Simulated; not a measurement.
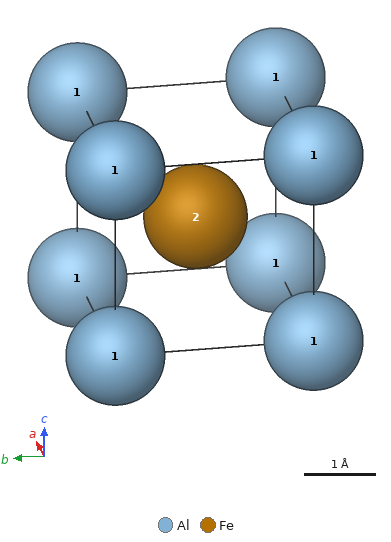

The input geometry (spheres-only view of the cell of the calculation, seen at an oblique angle; atoms are numbered from 1 in the order of the input). An atom can appear more than once, as a periodic image.

# AlFe: single-point calculation

AlFe (Pm-3m, 2 atoms in the cell), computed with DFT, revPBE, paw_fr, spin-orbit coupling.

The structure derives from an entry of the Crystallography Open Database. Figures and captions count atoms from 1; the log counts them from 0 in places.

The program's output
```
Warning: output.stress: scf.convergence.dr2_threshold = 1e-7 eV (the SCF's general default) is looser than the 2e-10 eV advised for a printed stress (1e-10 eV for each atom of the cell: 2). What an SCF threshold leaves in a stress goes as its square root, and in the free energy as the threshold itself, and one threshold admits the most on a small cell: of the crystals measured, under no hybrid functional and no lock of the moments, on runs that ended without the residual-converged pass, on stresses that held no estimate of that error, the worst erred by over 100 MPa in a component at 1e-7 eV an atom and by under 5 at 1e-10. Set scf.convergence.dr2_threshold to 2e-10 eV or tighter. The threshold is an SCF's pass mark: one that does not reach it within its budget of iterations ends unconverged, or closes short of it on a stop that the run arms, and scf.convergence.dr2_threshold's page says what that costs each kind of run
Engine: dft, aarch64-unknown-linux-gnu
Pseudopotentials: kind: paw_fr
Pseudopotential: Al, paw_fr, valence charge 3, recommended cutoff 420 eV (normal), Al.paw#standard-fr
Pseudopotential: Fe, paw_fr, valence charge 16, recommended cutoff 420 eV (normal), Fe.paw#standard-fr
Functional definition: revPBE
  parameter kappa = 1.245
  parameter beta = 0.06672455060314922
  exchange = pbe_x(kappa = kappa, mu = beta*pi^2/3)
  correlation = pbe_c(beta = beta)
Crystal: 2 atoms, lattice volume = 23.747 Å³
Basis set: ecut = 420 eV, 461 PW (Γ), exchange–correlation on 40×40×40 points (8 copies of the dense FFT grid, shifted against one another)
Bands: 28, of which v1, the nominal top of the filled ones, is band 19 counted from 1 (18 counted from 0)
Symmetry: 8 space group operations + 8 with time reversal
Magnetic group: BNS 123.345 (UNI 1005), of the structure as read, at distance tolerance 2.9e-5 Å
k-points: 196 of 2744 (time reversal used)
Projection manifold: j_resolved (fully-relativistic pseudo-atomic orbitals)
Non-local potential: Al, projectors of the file, l = 0: 2, l = 1: 4, l = 2: 2
Non-local potential: Fe, projectors of the file, l = 0: 3, l = 1: 4, l = 2: 6, l = 3: 2
PAW form: soft (Blöchl's): semilocal exchange-correlation on the pseudo side does not see the compensation charge
PAW frozen core: Al, regenerated for the run's functional, and the local potential with it (the file was generated under x = pbe(κ = 0.804, μ = 0.2195149727645171), c = pbe(β = 0.06672455060314922))
PAW frozen core: Fe, regenerated for the run's functional, and the local potential with it (the file was generated under x = pbe(κ = 0.804, μ = 0.2195149727645171), c = pbe(β = 0.06672455060314922))
PAW one-centre angular grid: Al, 110 points (default); XC on 64 Gauss nodes
PAW one-centre angular grid: Fe, 590 points (default); XC on 64 Gauss nodes
Initial density: superposition of atomic densities (chi_scale 0.1, normalization cell)
Starting moments: Σ|m| = 0.77 μB on 1 of 2 sites
Initial wavefunctions: pseudopotential atomic-orbital guess
Functional: x = revpbe(κ = 1.245, μ = 0.2195149727645171), c = pbe(β = 0.06672455060314922)
SCF iter   1: F=—  HF=-5024.535715 eV  |F-HF|=—  |Δ(HF+E_count)|=         —  Δρ=4.98e-2  dr2=7.11e-1  dr2_m=7.80e-3  ethr=3.10e-3  |M|=6.73e-1 ∫|m|=7.35e-1 μB  |m|>n=0.0e0 m-floor=0.0e0 τ_xc=0.0e0 mc-row=0.0e0  β_m=1.00  ⟨swp⟩=6.4  Hψ=37346  notcnv=0  defer=138
preconditioner: auto → none  [metal: Δε(μ)=0.005 eV  Ē_g=8.006 eV  σ=0.100 eV  W_gap=0.03  n_scr=6 (ndim 8)  ℏωp=25.3 eV  f_vac=0.000  D(μ)=2.14/eV (n_scr^D=26)  sad-step TF]
SCF iter   2: F=—  HF=-5024.451306 eV  |F-HF|=—  |Δ(HF+E_count)|=   8.44e-2  Δρ=4.38e-2  dr2=2.87e-1  dr2_m=3.48e-3  ethr=3.10e-3  |M|=7.04e-1 ∫|m|=7.90e-1 μB  |m|>n=0.0e0 m-floor=0.0e0 τ_xc=1.6e-4 mc-row=0.0e0  β_m=1.00  ⟨swp⟩=2.0  Hψ=8184  notcnv=0  defer=552
SCF iter   3: F=—  HF=-5024.359955 eV  |F-HF|=—  |Δ(HF+E_count)|=   9.14e-2  Δρ=2.52e-2  dr2=1.13e-1  dr2_m=2.88e-4  ethr=1.51e-3  |M|=7.09e-1 ∫|m|=8.05e-1 μB  |m|>n=0.0e0 m-floor=0.0e0 τ_xc=3.3e-4 mc-row=0.0e0  β_m=1.00  ⟨swp⟩=2.0  Hψ=6066  notcnv=0  defer=552
SCF iter   4: F=—  HF=-5024.294012 eV  |F-HF|=—  |Δ(HF+E_count)|=   6.59e-2  Δρ=3.04e-3  dr2=1.13e-3  dr2_m=2.22e-4  ethr=5.95e-4  |M|=7.16e-1 ∫|m|=8.17e-1 μB  |m|>n=0.0e0 m-floor=0.0e0 τ_xc=4.5e-4 mc-row=0.0e0  β_m=1.00  ⟨swp⟩=2.0  Hψ=8321  notcnv=0  defer=552
SCF iter   5: F=—  HF=-5024.295269 eV  |F-HF|=—  |Δ(HF+E_count)|=   1.26e-3  Δρ=2.09e-3  dr2=9.94e-4  dr2_m=5.46e-5  ethr=5.96e-6  |M|=7.21e-1 ∫|m|=8.24e-1 μB  |m|>n=0.0e0 m-floor=0.0e0 τ_xc=5.6e-4 mc-row=0.0e0  β_m=1.00  ⟨swp⟩=2.6  Hψ=8877  notcnv=0  defer=552
SCF iter   6: F=—  HF=-5024.296247 eV  |F-HF|=—  |Δ(HF+E_count)|=   9.78e-4  Δρ=5.07e-4  dr2=9.54e-6  dr2_m=1.93e-5  ethr=5.23e-6  |M|=7.23e-1 ∫|m|=8.27e-1 μB  |m|>n=0.0e0 m-floor=0.0e0 τ_xc=6.5e-4 mc-row=0.0e0  β_m=0.30  ⟨swp⟩=1.4  Hψ=5259  notcnv=0  defer=552
Mixer restart at iter 6: flushing history
spin-set hold released at iteration 6 (site moments contracting): the magnetisation degrees of freedom join the quasi-Newton model from the next iteration; the mixer history was flushed
SCF iter   7: F=—  HF=-5024.297063 eV  |F-HF|=—  |Δ(HF+E_count)|=   8.16e-4  Δρ=7.46e-4  dr2=4.73e-6  dr2_m=3.40e-5  ethr=5.02e-8  |M|=7.25e-1 ∫|m|=8.29e-1 μB  |m|>n=0.0e0 m-floor=0.0e0 τ_xc=7.1e-4 mc-row=0.0e0  β_m=0.65  ⟨swp⟩=2.0  Hψ=9174  notcnv=0  defer=552
SCF iter   8: F=—  HF=-5024.298404 eV  |F-HF|=—  |Δ(HF+E_count)|=   1.34e-3  Δρ=3.87e-3  dr2=2.97e-3  dr2_m=5.23e-5  ethr=2.49e-8  |M|=7.32e-1 ∫|m|=8.39e-1 μB  |m|>n=0.0e0 m-floor=0.0e0 τ_xc=9.2e-4 mc-row=0.0e0  β_m=0.37  ⟨swp⟩=3.0  Hψ=12644  notcnv=0  defer=552  recentre
SCF iter   9: F=—  HF=-5024.297994 eV  |F-HF|=—  |Δ(HF+E_count)|=   4.10e-4  Δρ=8.90e-4  dr2=1.08e-5  dr2_m=4.36e-5  ethr=2.49e-8  |M|=7.30e-1 ∫|m|=8.37e-1 μB  |m|>n=0.0e0 m-floor=0.0e0 τ_xc=9.1e-4 mc-row=0.0e0  β_m=0.69  ⟨swp⟩=3.1  Hψ=11515  notcnv=0  defer=552
SCF iter  10: F=—  HF=-5024.298039 eV  |F-HF|=—  |Δ(HF+E_count)|=   4.51e-5  Δρ=1.14e-4  dr2=1.33e-6  dr2_m=7.11e-7  ethr=2.49e-8  |M|=7.33e-1 ∫|m|=8.42e-1 μB  |m|>n=0.0e0 m-floor=0.0e0 τ_xc=1.0e-3 mc-row=0.0e0  β_m=0.84  ⟨swp⟩=2.3  Hψ=8830  notcnv=0  defer=552
SCF iter  11: F=—  HF=-5024.298040 eV  |F-HF|=—  |Δ(HF+E_count)|=   2.57e-7  Δρ=3.88e-5  dr2=3.99e-8  dr2_m=8.21e-8  ethr=5.26e-10  |M|=7.33e-1 ∫|m|=8.42e-1 μB  |m|>n=0.0e0 m-floor=0.0e0 τ_xc=1.0e-3 mc-row=0.0e0  β_m=0.92  ⟨swp⟩=7.7  Hψ=25513  notcnv=0
SCF iter  12: F=-5024.298040 eV  HF=-5024.298040 eV  |F-HF|=6.77e-9  |Δ(HF+E_count)|=   1.12e-7  Δρ=6.80e-6  dr2=1.06e-8  dr2_m=2.05e-9  ethr=2.10e-10  |M|=7.33e-1 ∫|m|=8.43e-1 μB  |m|>n=0.0e0 m-floor=0.0e0 τ_xc=1.0e-3 mc-row=0.0e0  ⟨swp⟩=4.0  Hψ=15125  notcnv=0
SCF 1 converged in 12 iterations: F = -5024.298040 eV  dr2 = 1.06e-8
  greatest PAW one-centre occupation: 1.000 electrons in one spin orbital (limit 2), on the Fe atom at site 1 (counted from 0), in its partial waves of l = 0
```

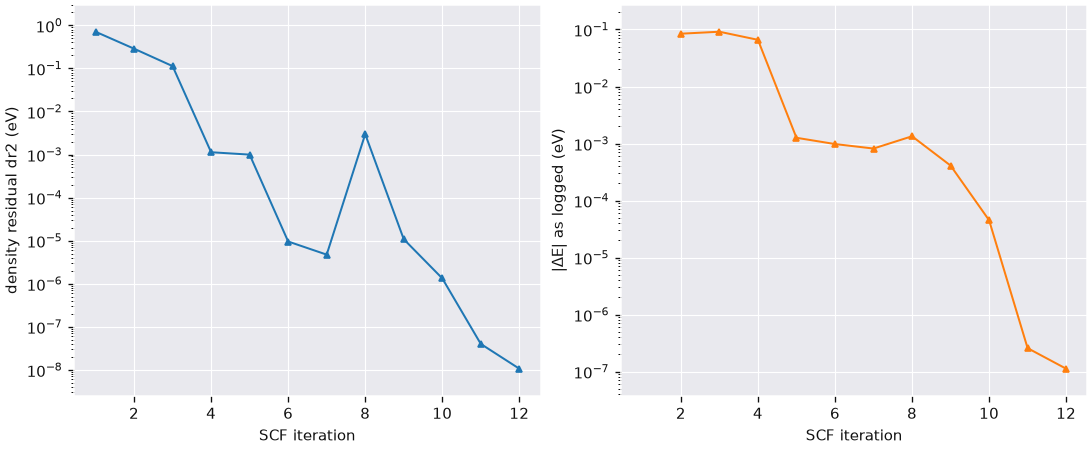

Convergence of the self-consistent field: density residual dr2 and size of the energy change against the SCF iteration. The residual comes down, with one marked jump up, by a factor of about 600, at step 8.

```
SCF converged after 12 iterations
Magnetization: |M| = 0.7330 μB,  M = (+0.0000, +0.0000, +0.7330) μB
Absolute magnetization: 0.8426 μB (∫|m|, with the PAW one-centre terms)
  site 0: m = (-0.0000, +0.0000, -0.0294) μB, |m| = 0.0294 μB  (R = 1.03 Å)
  site 1: m = (+0.0000, +0.0000, +0.7683) μB, |m| = 0.7683 μB  (R = 1.03 Å)
Free energy (F): -5024.298040 eV
Harris-Foulkes:  -5024.298040 eV  (|F-HF|=6.77e-9)
Internal energy: -5024.288013 eV  (E = F + TS)
E sigma→0 (E₀):  -5024.293026 eV
Entropy (-TS):   -0.010027 eV (-5.013 meV/atom)
Fermi energy:    14.182343 eV
--- Per-component energies (eV) ---
  E_band       = -246.506165
  E_kinetic    = 381.722454
  E_local      = -2744.355188  (includes V_loc(G=0)·N_el)
  E_nonlocal   = 225.652082
  E_hartree    = 1188.227574
  E_xc         = -160.118495
  E_vxc        = -183.758658  (∫ρ·V_xc dr)
  E_paw        = -1839.158390  (= ΣΔE_a)
  E_vpaw       = -302.216735  (= ΣTr[D̂ρ^β])
  E_aug_tail   = 0.000782  (compensation charges beyond the density's cutoff)
  E_ewald      = -2076.210113
  E_core_change = -0.048719  (= ΣΔE_core)
  E_smearing   = -0.010027  (= −TS)
  E_closure    = 0.000000  (closes the sum)
  Σ components = -5024.298040   (vs F -5024.298040, Δ=0.00e0)
--- Forces (eV/Å), atoms counted from 1 ---
  atom   1  Al     0.00000000     0.00000000     0.00000000
  atom   2  Fe     0.00000000     0.00000000     0.00000000
  max |Σ_I F_I| component: 1.75e-18 eV/Å
--- Stress (GPa, compression-positive) ---
        3.169672       0.000000       0.000000
        0.000000       3.169672       0.000000
        0.000000       0.000000       3.147768
  P = ⅓ Tr σ = 3.1624 GPa (31.624 kbar)
--- Band table (eV; the first three rows and the last of 196) ---
  k-point 0: bands = ["-72.6555", "-71.8012", "-39.5017", "-39.2524", "-38.1662", "-37.7721", "-37.5243", "-37.3279", "3.7896", "3.7902", "11.6268", "11.6274", "12.0274", "12.0282", "13.6935", "13.7243", "13.7535", "14.5717", "14.6052", "14.6361", "20.2127", "20.2343", "20.3013", "20.3242", "20.4533", "20.4837", "23.7733", "23.7773"]
  k-point 1: bands = ["-72.6550", "-71.8007", "-39.5022", "-39.2557", "-38.1657", "-37.7742", "-37.5295", "-37.3274", "3.9809", "3.9816", "11.6072", "11.6823", "11.9876", "12.0895", "13.5829", "13.6418", "13.7376", "14.4419", "14.5045", "14.6208", "18.9823", "19.0830", "20.4951", "20.5535", "20.6792", "20.7280", "23.7465", "23.7918"]
  k-point 2: bands = ["-72.6542", "-71.7999", "-39.5031", "-39.2616", "-38.1648", "-37.7780", "-37.5389", "-37.3265", "4.3599", "4.3604", "11.5076", "11.7850", "11.8389", "12.2033", "13.3980", "13.4561", "13.7582", "14.2289", "14.2909", "14.6445", "17.5449", "17.7284", "20.9527", "21.0305", "21.1737", "21.2424", "23.6998", "23.7173"]
  k-point 195: bands = ["-72.6422", "-71.7875", "-39.5455", "-39.2969", "-38.2148", "-37.8216", "-37.5745", "-37.3787", "10.4374", "10.5360", "10.5491", "10.8445", "10.9661", "10.9771", "14.5377", "14.5421", "15.1154", "15.1215", "16.5228", "16.6591", "17.0860", "17.1228", "17.2159", "17.2528", "18.4835", "18.5191", "20.2116", "20.2220"]
```

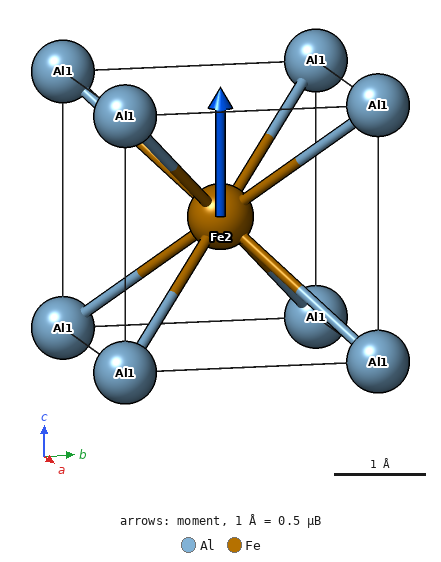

Magnetic moments of the sites as blue arrows (ball-and-stick view of the cell of the calculation, seen slightly off an axis; atoms are numbered from 1 in the order of the input); small moments hardly show. Site moments: Fe2 (0.73 μB). They are counted near the atoms and needn't add up to the moment of the cell.

This output came from the following input.

Input
```yaml
crystal:
  lattice:
    - [2.8743308634, 0.0, 0.0]
    - [0.0, 2.8743308634, 0.0]
    - [0.0, 0.0, 2.8743308634]
  atoms:
    - { symbol: Al, position: [0.0, 0.0, 0.0] }
    - { symbol: Fe, position: [0.5, 0.5, 0.5], spin: 0.77, spin_axis: [0, 0, 1] }
kpoints:
  mp_grid: { grid: [14, 14, 14], shift: [0.5, 0.5, 0.5] }
hamiltonian:
  xc: revpbe
  pseudopotentials: { kind: paw_fr }
scf:
  occupations: { method: gaussian, width: 0.1 }
output:
  forces: true
  eigenvalues: true
  stress: true
magnetization:
  noncollinear: true
  spin_orbit: true
```

Launch command:
```bash
dft run input.yaml --threads 1 --pin off --max-ram 2560MiB --backend cpu --events-out ev --progress --plain --runs-dir out
```

Key numbers

```tsv
quantity	value
outcome	converged
space group (tolerance 0.01 Å)	Pm-3m (221)
electrons treated	19
free energy	−5024.2980 eV
Fermi energy	14.182 eV
gap on the k-point mesh	none (metallic)
net moment of the cell	0.73 μB
integrated absolute moment	0.84 μB
pressure	3.16 GPa
largest force (length of the vector)	under 0.001 eV/Å
hardware	1 thread of Arm Neoverse V1, 24 GiB of memory available, shared host
wall time	46 s
peak memory	0.55 GiB
```

Notes

The program warns: the SCF threshold is looser than advised for the printed stress.
